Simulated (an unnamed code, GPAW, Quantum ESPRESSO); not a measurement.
# The valence band of TlCl as photoemission sees it

What would valence photoemission of TlCl look like, and what sets its shape?

Program: unnamed code, Quantum ESPRESSO 7.5 and GPAW 26.7.0. Level of theory: DFT, PBE, plane-wave PAW, default files, scalar-relativistic, in the first sound run; inputs show where later runs differ. Results are calculated unless marked as measured.

The database entry behind the starting cell differs from later determinations by our own check (0.1 to 0.3 % short, probably kX units), so it need not match the best structure at ambient conditions.

## (1) Starting point

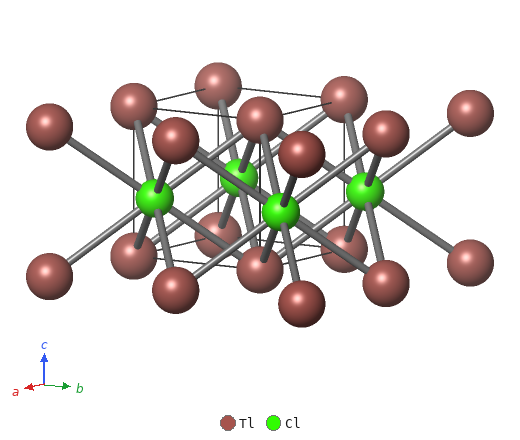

The cell as given, from a free direction (thallium brown, chlorine green). 2×2×1 cells are drawn. Some periodic images of atoms are drawn too.

Coordinates:

```cif
data_structure
_symmetry_space_group_name_H-M 'P 1'
_symmetry_Int_Tables_number 1
_cell_length_a 3.8340
_cell_length_b 3.8340
_cell_length_c 3.8340
_cell_angle_alpha 90.000
_cell_angle_beta 90.000
_cell_angle_gamma 90.000
_cell_volume 56.36
loop_
_atom_site_label
_atom_site_type_symbol
_atom_site_fract_x
_atom_site_fract_y
_atom_site_fract_z
_atom_site_occupancy
Tl1 Tl 0.00000 0.00000 0.00000 1
Cl2 Cl 0.50000 0.50000 0.50000 1
```

## (2) The base run

First the ground state, then the DOS by atom and shell, which the cross sections turn into spectra. The DOS is taken on a denser mesh than the density.

The input, input.yaml:

```yaml
crystal:
  lattice:
    - [3.834, 0.0, 0.0]
    - [0.0, 3.834, 0.0]
    - [0.0, 0.0, 3.834]
  atoms:
    - { symbol: Tl, position: [0.0, 0.0, 0.0] }
    - { symbol: Cl, position: [0.5, 0.5, 0.5] }
kpoints:
  mp_grid: { grid: [8, 8, 8] }
  band_path:
    path:
      - [[0.0, 0.0, 0.0], [0.0, 0.5, 0.0], [0.5, 0.5, 0.0], [0.0, 0.0, 0.0], [0.5, 0.5, 0.5], [0.0, 0.5, 0.0]]
      - [[0.5, 0.5, 0.5], [0.5, 0.5, 0.0]]
    npoints: 15
scf:
  occupations: { method: fermi_dirac, width: 0.02 }
  n_extra_bands: 8
hamiltonian:
  xc: pbe
  pseudopotentials: { kind: paw }
output:
  forces: true
  stress: true
  dos:
    projected: true
    de: 0.05
    e_range: [-28, 12]
    nscf_kmesh: { grid: [12, 12, 12] }
  fatbands: true
  write_density: true
  write_potential: true
  elf: true
  volumetric_format: npy
```

On the command line:

```sh
$ dft run input.yaml --threads 4 --pin off --max-ram 8192MiB --backend cpu --events-out ev --progress --plain --runs-dir out
```

Numbers of over 12 decimals in the logs are rounded to 6 here.

Output:

```text
scf.n_extra_bands = 8 over 10 filled bands (N_el = 20.0): the run solves 18 bands
Engine: dft, aarch64-unknown-linux-gnu
Pseudopotentials: kind: paw
Pseudopotential: Tl, paw, valence charge 13, recommended cutoff 420 eV (normal), Tl.paw
Pseudopotential: Cl, paw, valence charge 7, recommended cutoff 420 eV (normal), Cl.paw
Functional definition: PBE
  parameter kappa = 0.804
  parameter beta = 0.066725
  exchange = pbe_x(kappa = kappa, mu = beta*pi^2/3)
  correlation = pbe_c(beta = beta)
Crystal: 2 atoms, lattice volume = 56.358 Å³
Basis set: ecut = 420 eV, 1141 PW (Γ), exchange–correlation on 54×54×54 points (8 copies of the dense FFT grid, shifted against one another)
Bands: 18, of which v1, the nominal top of the filled ones, is band 10 counted from 1 (9 counted from 0)
Symmetry: 48 space group operations
Space group: Pm-3m (ITA 221), of the structure as read, at distance tolerance 3.8e-5 Å
k-points: 35 of 512
Non-local potential: Tl, projectors of the file, l = 0: 2, l = 1: 2, l = 2: 2, l = 3: 1
Non-local potential: Cl, projectors of the file, l = 0: 2, l = 1: 2, l = 2: 2
PAW form: soft (Blöchl's): semilocal exchange-correlation on the pseudo side does not see the compensation charge
PAW one-centre angular grid: Tl, 590 points (default); XC on 64 Gauss nodes
PAW one-centre angular grid: Cl, 110 points (default); XC on 64 Gauss nodes
Initial density: superposition of atomic densities (neutral atoms: chi_scale 0, normalization atom), corrected by the library's trained network
Initial wavefunctions: pseudopotential atomic-orbital guess
Functional: x = pbe(κ = 0.804, μ = 0.219515), c = pbe(β = 0.066725)
SCF iter   1: F=—  HF=-12525.598557 eV  |F-HF|=—  |Δ(HF+E_count)|=         —  Δρ=4.19e-4  dr2=1.27e-4  ethr=1.77e-3  ⟨swp⟩=7.4  Hψ=3418  notcnv=0  defer=2
preconditioner: auto → none  [insulator: Δε(μ)=2.064 eV  Ē_g=16.775 eV  σ=0.020 eV  W_gap=1.00  n_scr=6 (ndim 8)  ℏωp=22.1 eV  f_vac=0.000  D(μ)=0.00/eV (n_scr^D=0)  ε∞_Penn≈2.7]
SCF iter   2: F=—  HF=-12525.598593 eV  |F-HF|=—  |Δ(HF+E_count)|=   3.64e-5  Δρ=3.85e-4  dr2=1.42e-4  ethr=6.35e-7  ⟨swp⟩=2.9  Hψ=1453  notcnv=0  defer=59
SCF iter   3: F=—  HF=-12525.598568 eV  |F-HF|=—  |Δ(HF+E_count)|=   2.55e-5  Δρ=1.38e-4  dr2=6.35e-6  ethr=6.35e-7  ⟨swp⟩=2.0  Hψ=861  notcnv=0  defer=59
SCF iter   4: F=—  HF=-12525.598577 eV  |F-HF|=—  |Δ(HF+E_count)|=   8.67e-6  Δρ=8.16e-5  dr2=3.95e-6  ethr=3.18e-8  ⟨swp⟩=2.6  Hψ=879  notcnv=0  defer=59
SCF iter   5: F=—  HF=-12525.598581 eV  |F-HF|=—  |Δ(HF+E_count)|=   4.16e-6  Δρ=5.41e-5  dr2=2.91e-6  ethr=1.97e-8  ⟨swp⟩=2.0  Hψ=874  notcnv=0  defer=59
SCF iter   6: F=—  HF=-12525.598580 eV  |F-HF|=—  |Δ(HF+E_count)|=   7.28e-7  Δρ=2.21e-5  dr2=4.83e-7  ethr=1.45e-8  ⟨swp⟩=1.3  Hψ=562  notcnv=0  defer=59
SCF iter   7: F=-12525.598580 eV  HF=-12525.598580 eV  |F-HF|=2.34e-8  |Δ(HF+E_count)|=   1.39e-7  Δρ=5.67e-6  dr2=3.00e-8  ethr=5.00e-10  ⟨swp⟩=9.8  Hψ=3913  notcnv=0
SCF 1 converged in 7 iterations: F = -12525.598580 eV  dr2 = 3.00e-8
  greatest PAW one-centre occupation: 0.967 electrons in one spin orbital (limit 2), on the Tl atom at site 0 (counted from 0), in its partial waves of l = 2
NSCF: frozen V_eff on 92 k-points
NSCF: frozen V_eff on 84 k-points
SCF converged after 7 iterations
Free energy (F): -12525.598580 eV
Harris-Foulkes:  -12525.598580 eV  (|F-HF|=2.34e-8)
Internal energy: -12525.598580 eV  (E = F + TS)
E sigma→0 (E₀):  -12525.598580 eV
Fermi energy:    6.254136 eV
--- Per-component energies (eV) ---
  E_band       = -38.684095
  E_kinetic    = 492.401803
  E_local      = -1191.406079  (includes V_loc(G=0)·N_el)
  E_nonlocal   = 346.414092
  E_hartree    = 422.034477
  E_xc         = -338.476725
  E_vxc        = -264.500231  (∫ρ·V_xc dr)
  E_paw        = -10820.952421  (= ΣΔE_a)
  E_vpaw       = -265.660353  (= ΣTr[D̂ρ^β])
  E_aug_tail   = 0.000124  (compensation charges beyond the density's cutoff)
  E_ewald      = -1435.613851
  E_smearing   = -0.000000  (= −TS)
  E_closure    = 0.000000  (closes the sum)
  Σ components = -12525.598580   (vs F -12525.598580, Δ=0.00e0)
--- Forces (eV/Å), atoms counted from 1 ---
  atom   1  Tl    -0.00000000     0.00000000     0.00000000
  atom   2  Cl     0.00000000    -0.00000000    -0.00000000
  max |Σ_I F_I| component: 1.65e-29 eV/Å
--- Stress (GPa, compression-positive) ---
        1.287482      -0.000000       0.000000
       -0.000000       1.287482       0.000000
        0.000000       0.000000       1.287482
  P = ⅓ Tr σ = 1.2875 GPa (12.875 kbar)
--- Band table (eV; the first three rows and the last of 35) ---
  k-point 0: bands = [... 6 lower, 0.6617, 3.6822, 3.6822, 3.6822, 13.0059, 13.0059, 13.0343, 13.0343, ... 4 higher]
  k-point 1: bands = [... 6 lower, 0.5186, 3.7414, 3.7414, 3.8113, 11.4571, 12.8461, 12.8461, 13.0999, ... 4 higher]
  k-point 2: bands = [... 6 lower, 0.1926, 3.8896, 3.8896, 4.1931, 9.6520, 12.3939, 12.3939, 13.3663, ... 4 higher]
  k-point 34: bands = [... 6 lower, 3.0663, 3.1923, 3.1923, 3.1923, 7.7492, 7.7492, 7.7492, 18.0489, ... 4 higher]
```

The job ended after 2.3 s (4 threads of Arm Neoverse V2, shared host; peak memory 0.33 GiB; 6.9 s of CPU time).

The column dr2 measures how far the density is from self-consistency, as an energy; F and HF (Harris–Foulkes) agree once it is small.

Numbers from this step:

- free energy: -12525.5986 eV
- Fermi energy: 6.254 eV
- symmetry operations: 48
- pressure: 1.287 GPa
- gap on the k-mesh: 2.075 eV
- zero of energy: valence-band maximum
- share of occupied states in no projected shell: 0.0014 of the occupied states in the window
- gap on the path: 2.075 eV
- least direct gap on the path: 2.075 eV
- valence top on path: 0 eV

The electronic bands at the labelled points (eV, zero at the valence-band maximum; v1 is the highest filled band, c1 the lowest empty one):

| point | v4 | v3 | v2 | v1 | c1 | c2 | c3 |
| --- | --- | --- | --- | --- | --- | --- | --- |
| Γ | -4.55 | -1.53 | -1.53 | -1.53 | 7.79 | 7.79 | 7.82 |
| X | -5.45 | -1.10 | -1.10 | 0.00 | 2.08 | 6.55 | 6.55 |
| M | -3.36 | -3.00 | -3.00 | -1.06 | 4.88 | 4.88 | 8.39 |
| Γ | -4.55 | -1.53 | -1.53 | -1.53 | 7.79 | 7.79 | 7.82 |
| R | -2.15 | -2.02 | -2.02 | -2.02 | 2.53 | 2.53 | 2.53 |
| X | -5.45 | -1.10 | -1.10 | 0.00 | 2.08 | 6.55 | 6.55 |
| jump to R | -2.15 | -2.02 | -2.02 | -2.02 | 2.53 | 2.53 | 2.53 |
| M | -3.36 | -3.00 | -3.00 | -1.06 | 4.88 | 4.88 | 8.39 |

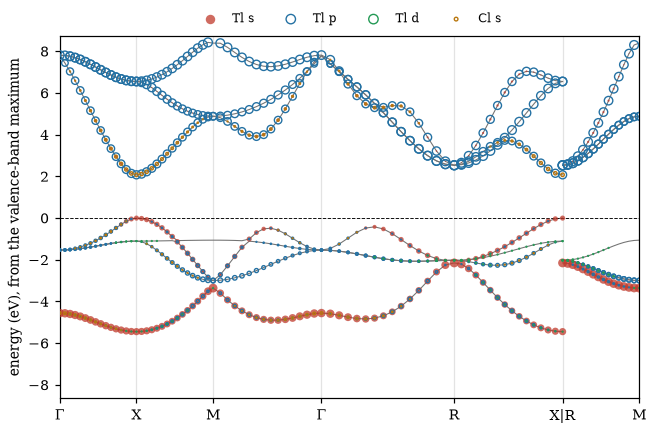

Electronic bands along the path; dots are coloured as in the legend, and their area grows with the weight.

The DOS has structure finer than the step of the table below, so its rows give means over 2.5 eV, whole bins alone (the curve runs from -15.2 to 13.0 eV). Peaks (eV: height): total -13.44: 7.26, -9.74: 58.5; Tl 5d -9.74: 58.1; Cl 3p -4.84: 0.585, -2.24: 2.50, -1.24: 4.05, -0.54: 1.82; Tl 6s -4.84: 1.85, -0.54: 0.576; Tl 6p -13.54: 0.768, -2.24: 0.473, 3.96: 1.73, 6.86: 2.20.

Table of DOS by E, zero at the valence-band maximum; means over each step; values in states/eV/cell:

| E (eV) | total | Tl 5d | Cl 3p | Tl 6s | Tl 6p | Cl 3s |
| --- | --- | --- | --- | --- | --- | --- |
| -12.5 | 0.785 | 0.00717 | 2.9e-4 | 0.00396 | 0.0617 | 0.712 |
| -10.0 | 4.00 | 3.98 | 0.00990 | 0.00204 | 0.00405 | 0.00758 |
| -7.5 | 0 | 0 | 0 | 0 | 0 | 0 |
| -5.0 | 0.699 | 0.00354 | 0.171 | 0.436 | 0.0731 | 0.0141 |
| -2.5 | 1.72 | 0.00828 | 1.37 | 0.160 | 0.171 | 0.00532 |
| 0.0 | 0.781 | 0.00161 | 0.618 | 0.141 | 0.0149 | 0.00180 |
| 2.5 | 0.397 | 5.5e-4 | 0.0409 | 0.00702 | 0.316 | 0.0189 |
| 5.0 | 1.29 | 0.00200 | 0.146 | 0.0331 | 1.02 | 0.0228 |
| 7.5 | 0.798 | 4.0e-4 | 0.0296 | 0.0123 | 0.629 | 0.00186 |
| 10.0 | 0.955 | 0 | 0.00385 | 2.0e-4 | 0.0164 | 4.5e-4 |

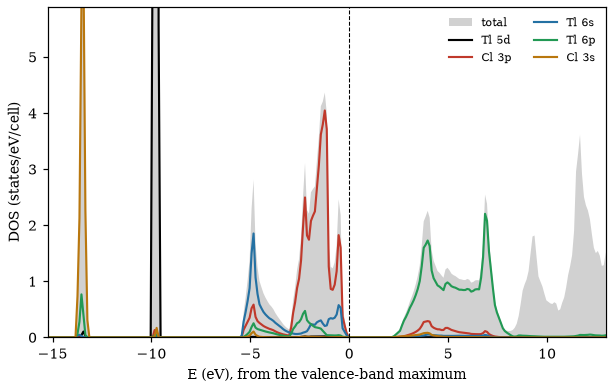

DOS against E. The peaks of deep states run off the scale.

This run's widths, added to any smearing of the DOS itself: Gaussian 0.15 eV, Lorentzian 0.1 eV plus 0.05 an eV of depth. Table of intensity by binding energy, zero at the valence-band maximum; values in % of the maximum within 13 eV:

| binding energy (eV) | 21.2 eV | 100 eV | 1486.7 eV | 5950 eV | 8047.8 eV |
| --- | --- | --- | --- | --- | --- |
| 0 | 3.99 | 0.800 | 0.313 | 0.269 | 0.308 |
| 2 | 59.4 | 10.4 | 2.94 | 1.74 | 1.93 |
| 4 | 6.78 | 1.46 | 1.06 | 1.55 | 1.97 |
| 6 | 0.935 | 0.847 | 0.780 | 0.840 | 0.895 |
| 8 | 0.199 | 3.00 | 2.97 | 2.98 | 2.99 |
| 10 | - | 69.9 | 69.9 | 69.9 | 69.9 |
| 12 | - | 2.37 | 2.29 | 2.25 | 2.28 |
| 14 | - | 3.41 | 2.95 | 2.71 | 2.90 |

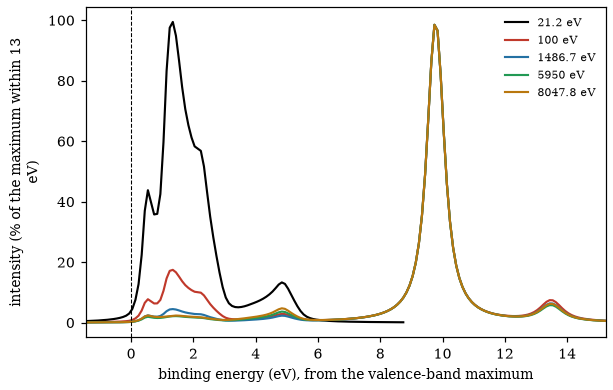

Intensity, plotted against binding energy.

Maxima picked by a test of local sharpness, so broad peaks and shoulders can be missing; peaks within 0.45 eV of a curve's cut are left out. Valence peaks, by row:

| photon energy (eV) | binding energy (eV) | height (% of the maximum within 13 eV) | main shell | its share (%) |
| --- | --- | --- | --- | --- |
| 21.2 | 4.862 | 13.37 | Cl 3p | 77.91 |
| 21.2 | 1.312 | 100 | Cl 3p | 98.71 |
| 21.2 | 0.5124 | 43.97 | Cl 3p | 97.19 |
| 100 | 13.46 | 7.528 | Cl 3s | 88.31 |
| 100 | 9.762 | 100 | Tl 5d | 99.67 |
| 100 | 1.312 | 17.58 | Cl 3p | 97.43 |
| 100 | 0.5124 | 7.795 | Cl 3p | 95.11 |
| 1487 | 13.46 | 6.439 | Cl 3s | 85.81 |
| 1487 | 9.762 | 100 | Tl 5d | 99.81 |
| 1487 | 1.312 | 4.516 | Cl 3p | 84.55 |
| 5950 | 13.46 | 5.861 | Cl 3s | 82.81 |
| 5950 | 9.762 | 100 | Tl 5d | 99.83 |
| 8048 | 13.46 | 6.288 | Cl 3s | 83.17 |
| 8048 | 9.762 | 100 | Tl 5d | 99.81 |
| 8048 | 4.862 | 4.787 | Tl 6s | 80.7 |

The intensity has structure finer than the step of the table below, so its rows give means over 1 eV, whole bins alone (the curve runs from -15.2 to 1.46 eV). Peaks (eV: height): Cl K-beta -1.4: 100.0; Cl L2,3 -13.5: 99.3.

Shapes are the site's partial DOS without matrix elements, which overweights lines from ligand s bands. Table of intensity by emission energy less the core level's binding energy, zero at the valence-band maximum; means over each step; values in % of the unpolarised maximum:

| emission energy less the core level's binding energy (eV) | Cl K-beta | Cl L2,3 |
| --- | --- | --- |
| -14 | 0.239 | 56.2 |
| -13 | 0.290 | 58.0 |
| -12 | 0.362 | 9.43 |
| -11 | 0.540 | 3.22 |
| -10 | 1.01 | 2.44 |
| -9 | 0.953 | 1.30 |
| -8 | 1.05 | 0.683 |
| -7 | 1.65 | 0.495 |
| -6 | 3.92 | 0.535 |
| -5 | 11.1 | 2.19 |
| -4 | 12.9 | 0.833 |
| -3 | 29.6 | 0.424 |
| -2 | 80.0 | 0.875 |
| -1 | 78.7 | 0.514 |
| 0 | 23.9 | 0.241 |

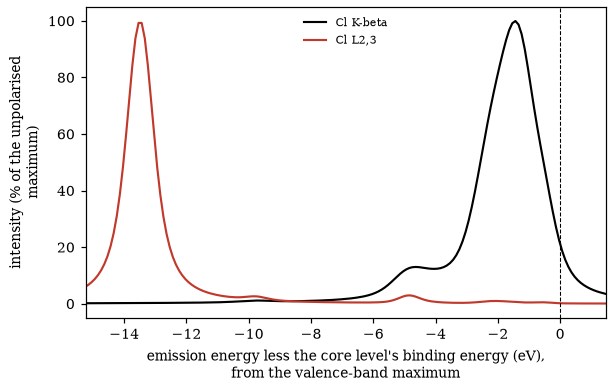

Intensity against emission energy less the core level's binding energy.

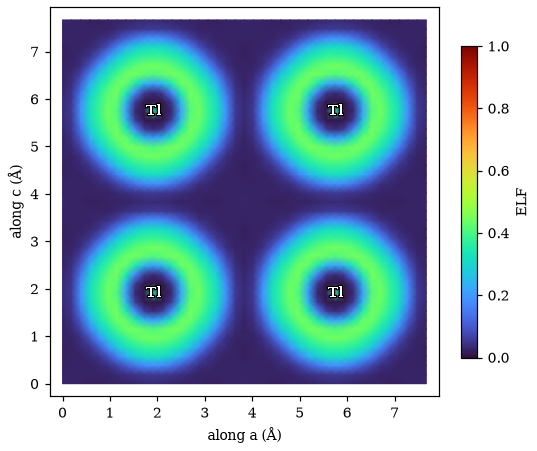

ELF in the ac plane at fractional y = 0.000, with atoms of Tl within 0.2 Å of it. It is the smooth field of the valence electrons, not physical close to the nuclei. The map starts off the cell's origin, so that atoms lie inside it.

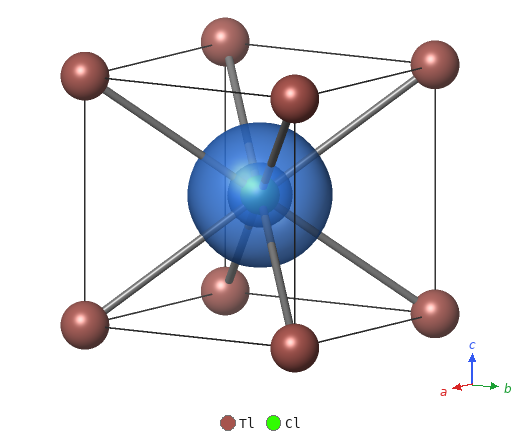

Surface of ELF = 0.79.

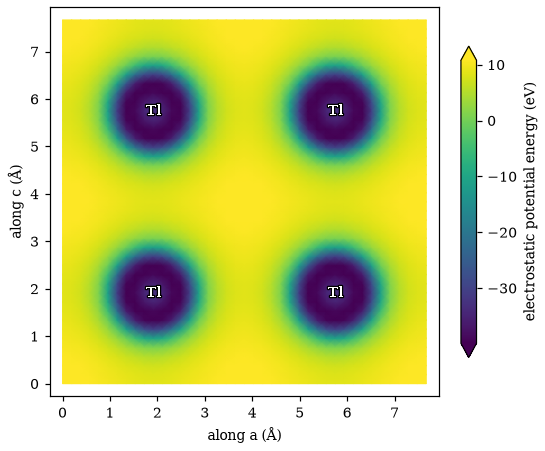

Electrostatic potential energy in the ac plane at fractional y = 0.000, with atoms of Tl within 0.2 Å of it. With pseudopotentials it is smooth inside the atoms' cores, unlike the true potential. The map starts off the cell's origin, so that atoms lie inside it.

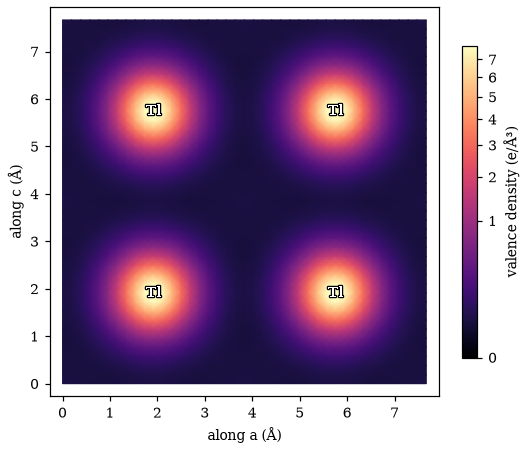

Valence density in the ac plane at fractional y = 0.000, with atoms of Tl within 0.2 Å of it. It is the smooth field of the valence electrons, not physical close to the nuclei. The map starts off the cell's origin, so that atoms lie inside it. The colour scale is stretched toward low values.

The spectra weight each projected shell by its atomic cross section (Dirac–Hartree–Slater) and angular factor, for unpolarised light with the analyser at 60° from the beam. Broadening, on top of any smearing of the DOS itself: a Gaussian of 0.15 eV and a Lorentzian of 0.1 eV plus 0.05 times the binding energy (full widths), Fermi edge at 300 K. Curves are cut 10 eV under the photon energy, above any shell that the free atom's threshold puts out of reach, or at the lower edge of the window: 8.8 eV at 21.2 eV, 15.3 eV at 100 eV, 15.3 eV at 1486.7 eV, 15.3 eV at 5950 eV and 15.3 eV at 8047.8 eV. Dipole terms alone, which is rough above 3 keV; no background, satellites or final-state effects.

How the area divides among the shells (%):

| shell | 21.2 eV | 100 eV | 1486.7 eV | 5950 eV | 8047.8 eV |
| --- | --- | --- | --- | --- | --- |
| Tl 6s | 2.4 | 0.6 | 2.1 | 4.9 | 6.6 |
| Tl 6p | 2.5 | 0.2 | 0.4 | 0.9 | 1.1 |
| Tl 5d | 0.0 | 72.1 | 85.6 | 87.1 | 85.2 |
| Cl 3s | 0.0 | 6.5 | 6.4 | 5.7 | 6.1 |
| Cl 3p | 95.1 | 20.6 | 5.4 | 1.4 | 1.1 |

At this level the gap is 2.08 eV on the path.

[end of part 1 of 7]

[Logs are printed without paths, hosts, clocks, repeated set-up lines and the standing remarks that a program may print on its own settings, such as how far it seeks lower states.]

[Hosts, paths, dates, database ids (printed as entryN), source tags and the programs' standing remarks are cut or masked in the printed files.]

[Maps of the electrostatic potential energy from the unnamed code leave out the sawtooth potential of an applied field or a dipole correction, so their vacuum need not be flat; work functions include it.]

[Peak lists hold at most the 14 tallest peaks of each spectrum; further lines can be left out.]
